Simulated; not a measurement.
## Dielectric-response calculation, with input and output: CoO

System: CoO (4 atoms in the cell).
Method: DFT PBE+U, scalar-relativistic, plane waves, PAW, Ueff = 3.3 eV on Co d, spin-polarised.

The structure derives from an entry of the Crystallography Open Database. Figures and captions count atoms from 1; the log counts them from 0 in places.

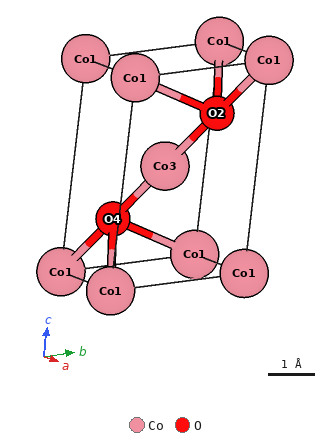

*The structure (ball-and-stick view of the reduced cell, seen slightly off an axis; atoms are numbered from 1 in the order of the input).*

## Input file
```yaml
crystal:
  lattice:
    - [-2.1117057249, -2.1117057249, 4.2498311621]
    - [-4.2498311621, -2.1117057249, 2.1117057249]
    - [-2.1117057249, -4.2498311621, 2.1117057249]
  atoms:
    - { symbol: Co, position: [0.0, 0.0, 0.0], spin: 2.78 }
    - { symbol: O, position: [1.2500000004, -0.7499999996, -0.7499999996] }
    - { symbol: Co, position: [0.5, 0.5, 0.5], spin: -2.78 }
    - { symbol: O, position: [1.7499999996, -0.2500000004, -0.2500000004] }
basis:
  ecutwfc: 420
  ecutrho_ratio: 4
kpoints:
  mp_grid: { grid: [8, 8, 8] }
hamiltonian:
  xc: pbe
  hubbard: { sites: [{ species: Co, l: d, u_eff: 3.3 }] }
scf:
  occupations: { method: gaussian, width: 0.05 }
  lower_state_search: "off"
output:
  forces: true
  stress: false
  eigenvalues: true
  populations: true
  hubbard: { sites: [{ species: Co, l: d }] }
magnetization:
  spin_polarized: true
dielectric:
  field_mesh: kpoints
checkpoint:
  read: start.run
  write: ck
  compress: false
  write_wavefunctions: false
  write_every: 100000
```

Run as:
```bash
dft run input.yaml --threads 4 --pin off --max-ram 10240MiB --backend cpu --events-out ev --progress --plain --runs-dir out
```

## Log
```
Co: projections on atomic orbitals take those of the free atom [Ne] 3s2 3p6 3d7 4s2, of charge +0.00 (hamiltonian.pseudopotentials.projection_atoms); the dataset's partial waves leave at most 1.4e-6 of an orbital's norm unspanned inside its sphere
O: projections on atomic orbitals take those of the free atom [He] 2s2 2p4, of charge +0.00 (hamiltonian.pseudopotentials.projection_atoms); the dataset's partial waves leave at most 1.9e-8 of an orbital's norm unspanned inside its sphere
Engine: dft, aarch64-unknown-linux-gnu
Pseudopotentials: kind: paw
Pseudopotential: Co, paw, valence charge 17, recommended cutoff 420 eV (normal), Co.paw
Pseudopotential: O, paw, valence charge 6, recommended cutoff 420 eV (normal), O.paw
Functional definition: PBE
  parameter kappa = 0.804
  parameter beta = 0.06672455060314922
  exchange = pbe_x(kappa = kappa, mu = beta*pi^2/3)
  correlation = pbe_c(beta = beta)
Crystal: 4 atoms, lattice volume = 38.736 Å³
Basis set: ecut = 420 eV, 731 PW (Γ), exchange–correlation on 72×72×72 points (8 copies of the dense FFT grid, shifted against one another)
Bands: 31, of which v1, the nominal top of the filled ones, is band 23 counted from 1 (22 counted from 0)
Symmetry: 12 space group operations
k-points: 150 of 512 (irreducible under 2 space group operations, time reversal used)
Non-local potential: Co, projectors of the file, l = 0: 3, l = 1: 2, l = 2: 3, l = 3: 1
Non-local potential: O, projectors of the file, l = 0: 2, l = 1: 2, l = 2: 1
PAW form: soft (Blöchl's): semilocal exchange-correlation on the pseudo side does not see the compensation charge
PAW one-centre angular grid: Co, 590 points (default); XC on 64 Gauss nodes
PAW one-centre angular grid: O, 110 points (default); XC on 64 Gauss nodes
Initial density: read from a saved state, or passed on in memory by an earlier SCF of this step, an earlier step, the calling program or the single point that the run made first
Stability of the state it starts from, as read at its close in the collinear treatment: not read negative (Ritz values of 1 − χ₀K, real part plus size of imaginary part, from 0.44 to 0.73, by its mixing steps under the symmetry group of the SCF that read it); nothing settles its magnetic order
Starting moments: Σ|m| = 5.56 μB on 2 of 4 sites; this step starts from the density that it was given
Initial wavefunctions: pseudopotential atomic-orbital guess
Functional: x = pbe(κ = 0.804, μ = 0.2195149727645171), c = pbe(β = 0.06672455060314922)
the translation (0.5, 0.5, 0.5) carries every atom to within crystal.symmetry.tolerance of an atom of its element with the starting moment reversed, but both spin channels are solved: the run starts from a saved state that isn't shown to keep it, or this solve from the single point that its walk made first
iter 1 solved again at ethr=1.62e-8 eV; its pass at ethr=3.10e-3 eV (dr2=7.44e-6 eV) is discarded
SCF iter   1: F=—  HF=-11382.992176 eV  |F-HF|=—  |Δ(HF+E_count)|=         —  Δρ=4.76e-6 (↑4.76e-6 ↓4.65e-6)  dr2=7.28e-9  dr2_m=6.44e-10  M=0.000 μB ∫|m|=5.479 μB  β_m=0.30  ethr=1.62e-8  ⟨swp⟩=3.6  Hψ=61013  notcnv=0
preconditioner: auto → none  [insulator: Δε(μ)=2.324 eV  Ē_g=12.608 eV  σ=0.050 eV  W_gap=1.00  n_scr=16 (ndim 8)  ℏωp=32.7 eV  f_vac=0.000  D(μ)=0.00/eV (n_scr^D=0)  ε∞_Penn≈7.7]
SCF iter   2: F=—  HF=-11382.992178 eV  |F-HF|=—  |Δ(HF+E_count)|=   1.19e-6  Δρ=3.29e-6 (↑3.26e-6 ↓3.29e-6)  dr2=2.33e-9  dr2_m=2.06e-10  M=0.000 μB ∫|m|=5.479 μB  β_m=0.44  ethr=1.58e-11  ⟨swp⟩=2.1  Hψ=14197  notcnv=0
SCF iter   3: F=—  HF=-11382.992178 eV  |F-HF|=—  |Δ(HF+E_count)|=   7.04e-9  Δρ=1.59e-6 (↑1.59e-6 ↓1.45e-6)  dr2=1.18e-9  dr2_m=6.48e-11  M=0.000 μB ∫|m|=5.479 μB  β_m=0.44  ethr=5.07e-12  ⟨swp⟩=2.0  Hψ=13200  notcnv=0
SCF iter   4: F=-11382.992178 eV  HF=-11382.992178 eV  |F-HF|=5.28e-11  |Δ(HF+E_count)|=   1.60e-9  Δρ=2.99e-7 (↑2.99e-7 ↓2.52e-7)  dr2=3.69e-11  dr2_m=5.07e-12  M=0.000 μB ∫|m|=5.479 μB  ethr=1.00e-12  ⟨swp⟩=3.0  Hψ=33050  notcnv=0
SCF 1 converged in 4 iterations: F = -11382.992178 eV  dr2 = 3.69e-11
  greatest PAW one-centre occupation: 1.004 electrons in one spin orbital (limit 2), on the Co atom at site 0 (counted from 0), in its partial waves of l = 1
NSCF: frozen V_eff on 5 k-points
the translation (0.5, 0.5, 0.5) carries every atom to within crystal.symmetry.tolerance of an atom of its element with the starting moment reversed, but both spin channels are solved: the SCF whose density it solves on was not solved under it
DFPT response loops at Γ: preconditioner auto → Resta (q_TF=auto, 2.808 Å⁻¹)  ε∞=5.1 (no band partly filled); β = 1.00, the filter's whole step (`scf.mixing.beta` (0.30) is not read by the response loops at its default; to damp them type it under 1.00, their step now; it binds the ground state too); Broyden in place of MSR1
SCF converged after 4 iterations
Magnetization: 0.0000 μB (23.0000 up, 23.0000 down)
Absolute magnetization: 5.4754 μB (∫|ρ↑−ρ↓|, with the PAW one-centre terms)
Spin contamination: 2.8934 ħ² per cell (⟨S²⟩ above its minimum at these occupations)
Per-site moments (μB) at R_I (Å): [(2.5290609242807043, 0.8792606510754386), (-1.6004241668600507e-7, 0.8792606510754386), (-2.5290606741334716, 0.8792606538542532), (-1.6004241652343195e-7, 0.8792606510754386)]
Free energy (F): -11382.992178 eV
Harris-Foulkes:  -11382.992178 eV  (|F-HF|=5.28e-11)
Internal energy: -11382.992178 eV  (E = F + TS)
E sigma→0 (E₀):  -11382.992178 eV
Fermi energy:    13.926258 eV
--- Per-component energies (eV) ---
  E_band       = -633.583188
  E_kinetic    = 1234.809000
  E_local      = -6874.536988  (includes V_loc(G=0)·N_el)
  E_nonlocal   = 1029.880305
  E_hartree    = 2822.231398
  E_xc         = -457.624964
  E_vxc        = -588.037606  (∫ρ·V_xc dr)
  E_hubbard    = 1.142336  (on-site DFT+U / exact-exchange correction)
  E_vhub       = -21.850969  (the Hubbard potential's part of the band-sum identity)
  E_paw        = -3354.763945  (= ΣΔE_a)
  E_vpaw       = -1058.314528  (= ΣTr[D̂ρ^β])
  E_aug_tail   = 0.004935  (compensation charges beyond the density's cutoff)
  E_ewald      = -5784.134255
  E_smearing   = -0.000000  (= −TS)
  E_closure    = 0.000000  (closes the sum)
  Σ components = -11382.992178   (vs F -11382.992178, Δ=0.00e0)
--- Forces (eV/Å), atoms counted from 1 ---
  atom   1  Co     0.00000000     0.00000000    -0.00000000
  atom   2  O      0.00000030     0.00000030    -0.00000030
  atom   3  Co    -0.00000000     0.00000000    -0.00000000
  atom   4  O     -0.00000030    -0.00000030     0.00000030
  max |Σ_I F_I| component: 0.00e0 eV/Å
--- Band table (eV; the first three rows and the last of 300) ---
  k-point 0 ↑: bands = ["-83.1514", "-79.9577", "-46.9775", "-46.1450", "-46.1450", "-43.5040", "-43.1965", "-43.1965", "-5.9474", "-4.6424", "5.7383", "7.5215", "7.5215", "9.2162", "9.6840", "9.6840", "11.1667", "11.1667", "11.2155", "11.2875", "11.2875", "11.6893", "11.6893", "15.0874", "15.3707", "16.6523", "16.6523", "18.8979", "23.7442", "27.2636", "27.2636"]
  k-point 1 ↑: bands = ["-83.1512", "-79.9574", "-46.9770", "-46.1490", "-46.1461", "-43.5035", "-43.2012", "-43.1977", "-5.7980", "-4.6321", "5.9826", "7.4876", "7.5743", "9.0939", "9.3548", "9.5113", "10.2822", "10.6710", "10.9860", "11.4312", "11.5043", "11.8991", "12.0818", "15.3804", "15.9711", "16.5208", "16.6015", "19.8363", "23.5483", "26.1412", "27.6458"]
  k-point 2 ↑: bands = ["-83.1505", "-79.9566", "-46.9758", "-46.1586", "-46.1485", "-43.5021", "-43.2125", "-43.2006", "-5.4149", "-4.6003", "6.5218", "7.4317", "7.6644", "7.9293", "9.2689", "9.2758", "9.3382", "10.4671", "10.6846", "11.5826", "11.6448", "11.9885", "12.2626", "15.4555", "16.1045", "16.5032", "18.1851", "21.5909", "23.0691", "24.5080", "26.5074"]
  k-point 149 ↓: bands = ["-83.1516", "-79.9576", "-46.9774", "-46.1451", "-46.1451", "-43.5044", "-43.1966", "-43.1966", "-5.3583", "-5.3404", "6.9657", "7.6830", "7.6830", "8.3668", "9.7726", "9.7726", "9.9181", "10.1309", "10.1309", "11.3251", "11.3251", "12.5864", "12.5864", "15.1278", "16.4177", "16.4177", "17.6896", "17.9392", "25.4723", "25.8870", "29.4066"]
Occupation matrices written to [file]
--- Dielectric response (ions clamped): 1 representative field direction + reference, on 150 of 512 k-points (Σ response iterations 9) ---
  k mesh reduced under 2 symmetry operations, with k and −k counted as one. Each operation leaves every solved perturbation unchanged. A smaller set is not considered because the run solves the response to a homogeneous field
  ε∞ (high-frequency dielectric tensor):
        6.233069    -0.020617     0.020617
       -0.020617     6.233069     0.020617
        0.020617     0.020617     6.233069
  Born effective charges Z* (e; rows j = field, columns β = displacement):
    site 0:
         2.28702    0.05284   -0.05284
         0.05284    2.28702   -0.05284
        -0.05284   -0.05284    2.28702
    site 1:
        -2.28702   -0.05284    0.05284
        -0.05284   -2.28702    0.05284
         0.05284    0.05284   -2.28702
    site 2:
         2.28702    0.05283   -0.05283
         0.05283    2.28702   -0.05283
        -0.05283   -0.05283    2.28702
    site 3:
        -2.28702   -0.05284    0.05284
        -0.05284   -2.28702    0.05284
         0.05284    0.05284   -2.28702
  Z* charge neutrality: 6.407e-6 e pre-enforcement
  k-mesh period / interband length: 24.2 Å / 1.58 Å = 15.33 at k = (0.0000, 0.0000, 0.0000) (spin ↑), direct gap 3.398 eV — 14 or more, which is no proof of convergence
--- Löwdin populations: 4 sites ---
  site symbol       q [e]    m [muB]
     0     Co     15.8304     2.6189
     1      O      7.0465    -0.0000
     2     Co     15.8304    -2.6189
     3      O      7.0465    -0.0000
  spilling = 0.005351 (of n_electrons = 46.000000)
--- Occupation matrices: 2 shells (run DFT+U table (all-electron-ortho-atomic); ε = 3.05e-4) ---
  Co0 d_3D: site group D3d (-3m)
  Co0 d_3D up     Tr n = 4.9760  λ = 0.992 0.992 0.997 0.997 0.999  [2× z2 0.50 (Eg 0.99) Eg(1.00) | 2× xz 0.33 (T2g 0.99) Eg(1.00) | xz 0.33 (T2g 1.00) A1g(1.00)]
  Co0 d_3D dn     Tr n = 2.3378  λ = 0.052 0.151 0.151 0.992 0.992  [xz 0.33 (T2g 1.00) A1g(1.00) | 2× z2 0.48 (Eg 0.96) Eg(1.00) | 2× xz 0.32 (T2g 0.96) Eg(1.00)]
  Co2 d_3D: site group D3d (-3m)
  Co2 d_3D up     Tr n = 2.3378  λ = 0.052 0.151 0.151 0.992 0.992  [xz 0.33 (T2g 1.00) A1g(1.00) | 2× z2 0.48 (Eg 0.96) Eg(1.00) | 2× xz 0.32 (T2g 0.96) Eg(1.00)]
  Co2 d_3D dn     Tr n = 4.9760  λ = 0.992 0.992 0.997 0.997 0.999  [2× z2 0.50 (Eg 0.99) Eg(1.00) | 2× xz 0.33 (T2g 0.99) Eg(1.00) | xz 0.33 (T2g 1.00) A1g(1.00)]
  Tr n, λ and their labels are of the run-group-symmetrised matrices; stabiliser: 24 of 48 elements of G0×{1,Θ} (closed), max defect 3.4e-7 at τ = 6.5e-5
```

## File populations.tsv
```
# site	symbol	l	j	q_up	q_dn
# orbitals = lowdin
# n_electrons = 46.000000
# spilling = 0.005351
# projection_atom_Co: [Ne] 3s2 3p6 3d7 4s2
# projection_atom_O: [He] 2s2 2p4
0	Co	0_3S	-	0.996304	0.996636
0	Co	0_4S	-	0.251562	0.249653
0	Co	1_3P	-	2.999004	2.999025
0	Co	2_3D	-	4.977756	2.360461
1	O	0_2S	-	0.923793	0.923793
1	O	1_2P	-	2.599466	2.599466
2	Co	0_3S	-	0.996636	0.996304
2	Co	0_4S	-	0.249653	0.251562
2	Co	1_3P	-	2.999025	2.999004
2	Co	2_3D	-	2.360461	4.977757
3	O	0_2S	-	0.923793	0.923793
3	O	1_2P	-	2.599466	2.599466
```

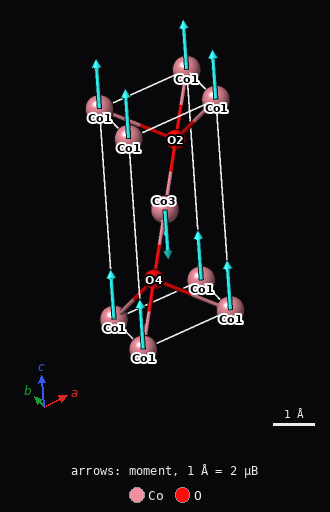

*Magnetic moments of the sites as teal arrows (ball-and-stick view of the reduced cell, seen slightly off an axis; atoms are numbered from 1 in the order of the input); small moments hardly show. The run is collinear, so the axis drawn is arbitrary.*

Site moments: Co1 (2.53 μB); Co3 (−2.53 μB). They are counted near the atoms and needn't add up to the moment of the cell.

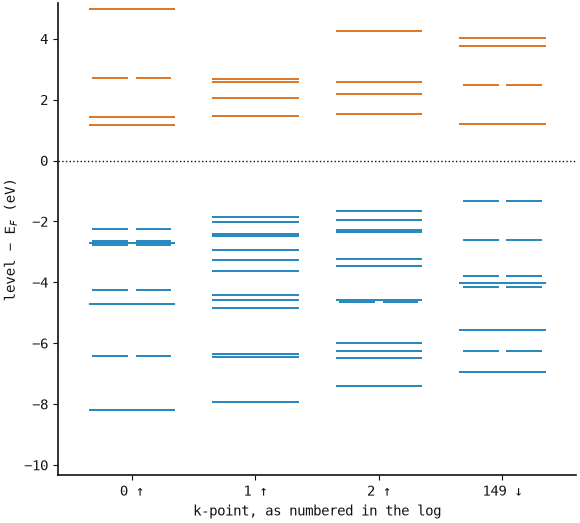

*Kohn–Sham levels near the Fermi level (dotted) at the few k-points that the log prints; levels within 0.02 eV of each other stand side by side.*

Among these points the highest filled and lowest empty levels are 2.50 eV apart; the gap on the full mesh, 2.32 eV, has an edge at a point that isn't printed.

## Results in brief

| quantity | value |
| --- | --- |
| outcome | converged |
| space group (tolerance 0.01 Å) | R-3m (166) |
| electrons treated | 46 |
| free energy | −11382.9922 eV |
| Fermi energy | 13.926 eV |
| gap on the k-point mesh | 2.32 eV |
| net moment of the cell | 0.00 μB |
| integrated absolute moment | 5.48 μB |
| largest force (length of the vector) | under 0.001 eV/Å |
| ε∞ (xx, yy, zz) | 6.23, 6.23, 6.23 |
| Born charges (mean of the diagonal) | Co1 (2.29 e); O2 (−2.29 e); Co3 (2.29 e); O4 (−2.29 e) |
| hardware | 4 threads of Arm Neoverse V1, 24 GiB of memory available, shared host |
| wall time | 51 s (CPU time 3.3 min) |
| peak memory | 1.4 GiB |

The program warns: the state was not tested for a lower one.
